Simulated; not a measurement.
**Band-structure calculation of Al$_{2}$B$_{2}$As**

System: Al$_{2}$B$_{2}$As (Cmmm, 5 atoms in the cell).
Method: DFT PBE, scalar-relativistic, plane waves, PAW, no spin polarisation.

The structure was made by a generator, so it may or may not be a known phase. Figures and captions count atoms from 1; the log counts them from 0 in places.

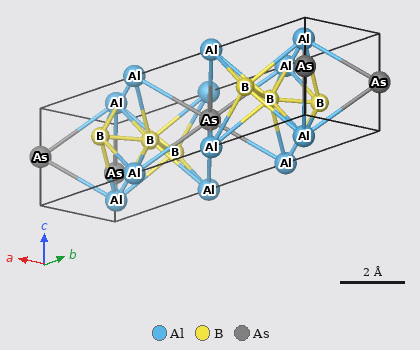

Figure 1. The structure (ball-and-stick view of the cell 2 times as large as that of the calculation, set on its symmetry axes, seen at an oblique angle).

### The input
```yaml
crystal:
  lattice:
    - [1.4990918197, -6.7087971036, 0.0]
    - [1.4990918197, 6.7087971036, 0.0]
    - [0.0, 0.0, 3.192168913]
  atoms:
    - { symbol: Al, position: [0.3546433467, 0.6453566533, 0.0] }
    - { symbol: Al, position: [0.6453566533, 0.3546433467, 0.0] }
    - { symbol: B, position: [0.2266135123, 0.7733864877, 0.5] }
    - { symbol: B, position: [0.7733864877, 0.2266135123, 0.5] }
    - { symbol: As, position: [0.0, 0.0, 0.5] }
basis:
  ecutwfc: 420
kpoints:
  mp_grid: { grid: [12, 12, 12] }
  band_path:
    path:
      - [[0.0, 0.0, 0.0], [-0.5, 0.5, 0.0], [-0.26248266, 0.73751734, 0.0]]
      - [[0.26248266, 0.26248266, 0.0], [0.0, 0.0, 0.0], [0.0, 0.0, 0.5], [0.26248266, 0.26248266, 0.5]]
      - [[-0.26248266, 0.73751734, 0.5], [-0.5, 0.5, 0.5], [-0.5, 0.5, 0.0]]
      - [[0.0, 0.0, 0.0], [0.0, 0.5, 0.0], [0.0, 0.5, 0.5], [0.0, 0.0, 0.5], [-0.5, 0.5, 0.5]]
    npoints: 14
hamiltonian:
  xc: pbe
scf:
  occupations: { method: gaussian, width: 0.1 }
  n_extra_bands: 12
output:
  forces: true
  stress: true
  eigenvalues: true
  populations: true
  dos: { projected: true, de: 0.02, nscf_kmesh: { grid: [15, 15, 15] } }
  bader: true
```

Hardware: 1 thread of Intel Xeon (Sapphire Rapids), 32 GiB of memory available, shared host.

Launched with:
```bash
dft run input.yaml --threads 1 --pin off --max-ram 2560MiB --backend cpu --events-out ev --progress --plain --runs-dir out
```

### What the program printed
```
basis.fft_grid_basis auto: the FFT boxes are laid along the combinations [[1, 1, 0], [0, 1, 0], [0, 0, 1]] of the cell's own vectors, 2.998, 6.874 and 3.192 Å long. The dense box has 24×48×24 points. Along the cell's own vectors, as sized, it would have 48×48×24, 2.00 times as many. Of the 8 symmetry operations that the crystal satisfies within crystal.symmetry.tolerance (time reversal apart; of a slab, those that keep its plane) the dense box along the cell's own vectors carries 8, and the one as laid loses 4 of those. basis.fft_grid_basis: typed keeps the cell's own vectors: state it where this run's energies or levels are differenced outside the engine with another run's, or held beside a run that keeps those vectors.
scf.n_extra_bands = 12 over 14 filled bands (N_el = 27.0): the run solves 26 bands
Engine: dft, x86_64-unknown-linux-gnu
Pseudopotentials: kind: paw
Pseudopotential: Al, paw, valence charge 3, recommended cutoff 420 eV (normal), Al.paw
Pseudopotential: B, paw, valence charge 3, recommended cutoff 420 eV (normal), B.paw
Pseudopotential: As, paw, valence charge 15, recommended cutoff 420 eV (normal), As.paw
Functional definition: PBE
  parameter kappa = 0.804
  parameter beta = 0.06672455060314922
  exchange = pbe_x(kappa = kappa, mu = beta*pi^2/3)
  correlation = pbe_c(beta = beta)
Crystal: 5 atoms, lattice volume = 64.208 Å³
Basis set: ecut = 420 eV, 1261 PW (Γ), FFT grids on a1+a2, a2, a3, exchange–correlation on 48×96×48 points (8 copies of the dense FFT grid, shifted against one another)
Bands: 26, of which v1, the nominal top of the filled ones, is band 14 counted from 1 (13 counted from 0)
Symmetry: 8 space group operations
Space group: Cmmm (ITA 65), of the structure as read, at distance tolerance 4.0e-5 Å
k-points: 301 of 1728
Non-local potential: Al, projectors of the file, l = 0: 2, l = 1: 2, l = 2: 1
Non-local potential: B, projectors of the file, l = 0: 2, l = 1: 2, l = 2: 1
Non-local potential: As, projectors of the file, l = 0: 2, l = 1: 2, l = 2: 3, l = 3: 1
PAW form: soft (Blöchl's): semilocal exchange-correlation on the pseudo side does not see the compensation charge
PAW one-centre angular grid: Al, 110 points (default); XC on 64 Gauss nodes
PAW one-centre angular grid: B, 110 points (default); XC on 64 Gauss nodes
PAW one-centre angular grid: As, 590 points (default); XC on 64 Gauss nodes
Initial density: superposition of atomic densities (neutral atoms: chi_scale 0, normalization atom), corrected by the library's trained network
Initial wavefunctions: pseudopotential atomic-orbital guess
Functional: x = pbe(κ = 0.804, μ = 0.2195149727645171), c = pbe(β = 0.06672455060314922)
SCF iter   1: F=—  HF=-6241.712261 eV  |F-HF|=—  |Δ(HF+E_count)|=         —  Δρ=3.36e-3  dr2=5.32e-3  ethr=1.77e-3  ⟨swp⟩=5.5  Hψ=38921  notcnv=0  defer=349
preconditioner: auto → Kerker (q_TF=auto, 2.361 Å⁻¹)  [metal: Δε(μ)=0.001 eV  Ē_g=12.323 eV  σ=0.100 eV  W_gap=0.00  n_scr=14 (ndim 8)  ℏωp=19.1 eV  f_vac=0.000  D(μ)=1.63/eV (n_scr^D=6)]
SCF iter   2: F=—  HF=-6241.711990 eV  |F-HF|=—  |Δ(HF+E_count)|=   2.71e-4  Δρ=2.00e-3  dr2=1.97e-3  ethr=1.97e-5  ⟨swp⟩=1.0  Hψ=10241  notcnv=0  defer=488
SCF iter   3: F=—  HF=-6241.711946 eV  |F-HF|=—  |Δ(HF+E_count)|=   4.36e-5  Δρ=2.08e-4  dr2=7.01e-5  ethr=7.28e-6  ⟨swp⟩=2.3  Hψ=8346  notcnv=0  defer=488
SCF iter   4: F=—  HF=-6241.711932 eV  |F-HF|=—  |Δ(HF+E_count)|=   1.46e-5  Δρ=6.02e-5  dr2=3.34e-6  ethr=2.59e-7  ⟨swp⟩=2.5  Hψ=10152  notcnv=0  defer=488
SCF iter   5: F=—  HF=-6241.711930 eV  |F-HF|=—  |Δ(HF+E_count)|=   1.21e-6  Δρ=2.42e-5  dr2=1.23e-6  ethr=1.24e-8  ⟨swp⟩=2.0  Hψ=10042  notcnv=0  defer=488
SCF iter   6: F=-6241.711929 eV  HF=-6241.711929 eV  |F-HF|=3.07e-8  |Δ(HF+E_count)|=   9.96e-7  Δρ=9.74e-6  dr2=7.05e-8  ethr=3.70e-10  ⟨swp⟩=7.4  Hψ=42966  notcnv=0
SCF 1 converged in 6 iterations: F = -6241.711929 eV  dr2 = 7.05e-8
  greatest PAW one-centre occupation: 0.999 electrons in one spin orbital (limit 2), on the As atom at site 4 (counted from 0), in its partial waves of l = 2
```

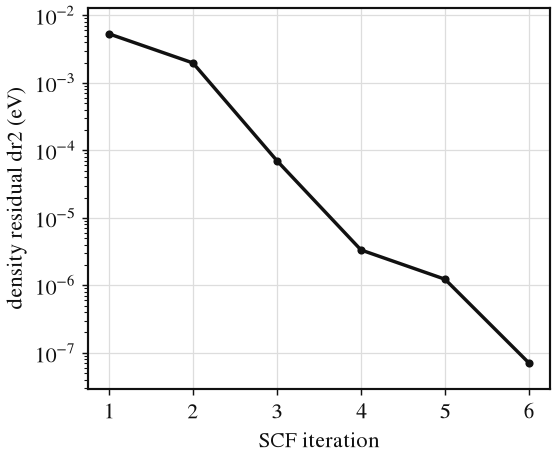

Figure 2. Convergence of the self-consistent field: density residual dr2 against the SCF iteration. The residual falls at every step.

```
NSCF: frozen V_eff on 158 k-points
NSCF: frozen V_eff on 512 k-points
SCF converged after 6 iterations
Free energy (F): -6241.711929 eV
Harris-Foulkes:  -6241.711929 eV  (|F-HF|=3.07e-8)
Internal energy: -6241.703722 eV  (E = F + TS)
E sigma→0 (E₀):  -6241.707826 eV
Entropy (-TS):   -0.008207 eV (-1.641 meV/atom)
Fermi energy:    10.254485 eV
--- Per-component energies (eV) ---
  E_band       = -184.857923
  E_kinetic    = 246.695410
  E_local      = -2153.459074  (includes V_loc(G=0)·N_el)
  E_nonlocal   = -627.293490
  E_hartree    = 1171.436574
  E_xc         = -223.847988
  E_vxc        = -214.676715  (∫ρ·V_xc dr)
  E_paw        = -2925.845729  (= ΣΔE_a)
  E_vpaw       = 221.006275  (= ΣTr[D̂ρ^β])
  E_aug_tail   = -0.000003  (compensation charges beyond the density's cutoff)
  E_ewald      = -1729.389423
  E_smearing   = -0.008207  (= −TS)
  E_closure    = 0.000000  (closes the sum)
  Σ components = -6241.711929   (vs F -6241.711929, Δ=0.00e0)
--- Forces (eV/Å), atoms counted from 1 ---
  atom   1  Al    -0.00000000     0.00384157     0.00000000
  atom   2  Al     0.00000000    -0.00384157     0.00000000
  atom   3  B     -0.00000000    -0.00195174     0.00000000
  atom   4  B      0.00000000     0.00195174     0.00000000
  atom   5  As     0.00000000    -0.00000000     0.00000000
  max |Σ_I F_I| component: 4.34e-19 eV/Å
--- Stress (GPa, compression-positive) ---
       -0.025498       0.000000      -0.000000
        0.000000       0.003124      -0.000000
       -0.000000      -0.000000       0.033428
  P = ⅓ Tr σ = 0.0037 GPa (0.037 kbar)
--- Band table (eV; the first three rows and the last of 301) ---
  k-point 0: bands = ["-25.8738", "-25.8464", "-25.8447", "-25.8433", "-25.8381", "-3.9799", "-2.1582", "0.9396", "6.4756", "7.2754", "7.8988", "9.0002", "10.9399", "12.1641", "12.6669", "13.6115", "14.0353", "14.4873", "15.5232", "16.3584", "17.9216", "18.5917", "19.4898", "19.6979", "19.8571", "21.3204"]
  k-point 1: bands = ["-25.8734", "-25.8464", "-25.8450", "-25.8426", "-25.8384", "-3.8938", "-2.0809", "1.0337", "6.5120", "6.5535", "7.9686", "9.0586", "10.2001", "12.2376", "12.6589", "13.3920", "14.0914", "14.6312", "16.8693", "16.8842", "17.9874", "18.5921", "19.4420", "19.4645", "19.8530", "20.6663"]
  k-point 2: bands = ["-25.8722", "-25.8463", "-25.8458", "-25.8405", "-25.8394", "-3.6389", "-1.8536", "1.3133", "5.1786", "6.6143", "8.0906", "8.1636", "9.9539", "10.9279", "12.4513", "14.2045", "14.9418", "15.3771", "17.6482", "18.0708", "18.1767", "18.5323", "19.3507", "19.3556", "19.5544", "20.1167"]
  k-point 300: bands = ["-25.8687", "-25.8491", "-25.8460", "-25.8435", "-25.8305", "-1.3144", "-1.2253", "1.0711", "2.9395", "5.1084", "6.4761", "7.0794", "8.9097", "8.9119", "13.7872", "15.4701", "16.0716", "16.4055", "17.0160", "17.5300", "18.8393", "18.9921", "19.0279", "19.9513", "20.3765", "20.7567"]
--- Löwdin populations: 5 sites ---
  site symbol       q [e]
     0     Al      2.3860
     1     Al      2.3860
     2      B      3.5459
     3      B      3.5459
     4     As     14.9612
  spilling = 0.006484 (of n_electrons = 27.000000)
--- Bader charges: 5 sites ---
  site symbol  charge [e]  shift [e]
     0     Al      1.5844     0.0020
     1     Al      1.5844     0.0020
     2      B     -1.2154     0.0015
     3      B     -1.2155     0.0015
     4     As     -0.7378     0.0011
  estimated error of the sums over rays = 6.2e-4 e
```

### File bader_charges.tsv
```
# site	symbol	x_ang	y_ang	z_ang	partial_charge_e	electrons	volume_ang3	relative_density_drop	shared_charge_e	partial_wave_shift_e
# quadrature_error_electrons = 6.2e-4
0	Al	1.4991	1.9503	0.0000	1.58438	11.41562	8.63	-	1.58438	0.00201
1	Al	1.4991	-1.9503	0.0000	1.58438	11.41562	8.63	-	1.58438	0.00201
2	B	1.4991	3.6682	1.5961	-1.21545	6.21545	12.26	-	-1.21545	0.00146
3	B	1.4991	-3.6682	1.5961	-1.21547	6.21547	12.26	-	-1.21547	0.00146
4	As	0.0000	0.0000	1.5961	-0.73784	33.73784	22.44	-	-0.73784	0.00109
```

### File populations.tsv
```
# site	symbol	l	j	q
# orbitals = lowdin
# n_electrons = 27.000000
# spilling = 0.006484
0	Al	0_3S	-	0.834127
0	Al	1_3P	-	1.551863
1	Al	0_3S	-	0.834127
1	Al	1_3P	-	1.551863
2	B	0_2S	-	0.771501
2	B	1_2P	-	2.774372
3	B	0_2S	-	0.771501
3	B	1_2P	-	2.774372
4	As	0_4S	-	1.766843
4	As	1_4P	-	3.196140
4	As	2_3D	-	9.998217
```

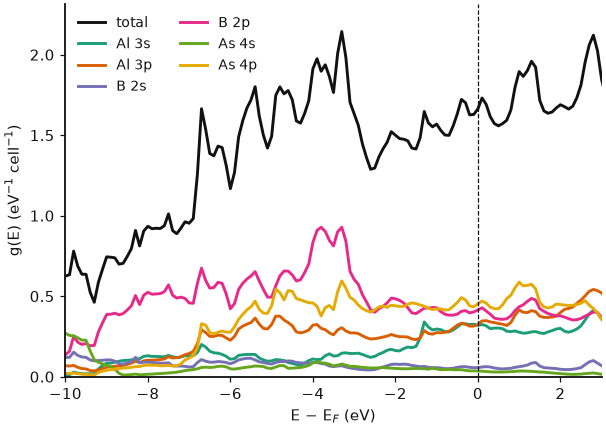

Figure 3. Density of states (projected on Löwdin-orthogonalised atomic shells), with energies from the Fermi level. There are states at the Fermi level: a metal at this level of theory.

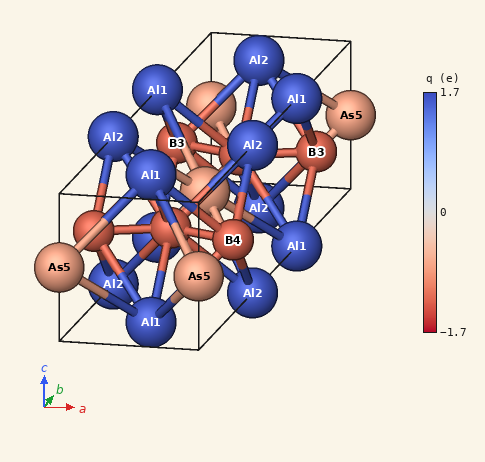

Figure 4. Bader charges, as the colour of each atom (ball-and-stick view of the cell 2 times as large as that of the calculation, set on its symmetry axes, seen slightly off an axis; atoms are numbered from 1 in the order of the input). By element: Al +1.58, B −1.22 and As −0.74 e.

### Results in brief

| quantity | value |
| --- | --- |
| outcome | converged |
| space group (tolerance 0.01 Å) | Cmmm (65) |
| electrons treated | 27 |
| free energy | −6241.7119 eV |
| Fermi energy | 10.254 eV |
| gap on the k-point mesh | none (metallic) |
| pressure | 0.00 GPa |
| largest force (length of the vector) | 0.004 eV/Å |
| wall time | 1.9 min |
| peak memory | 0.83 GiB |
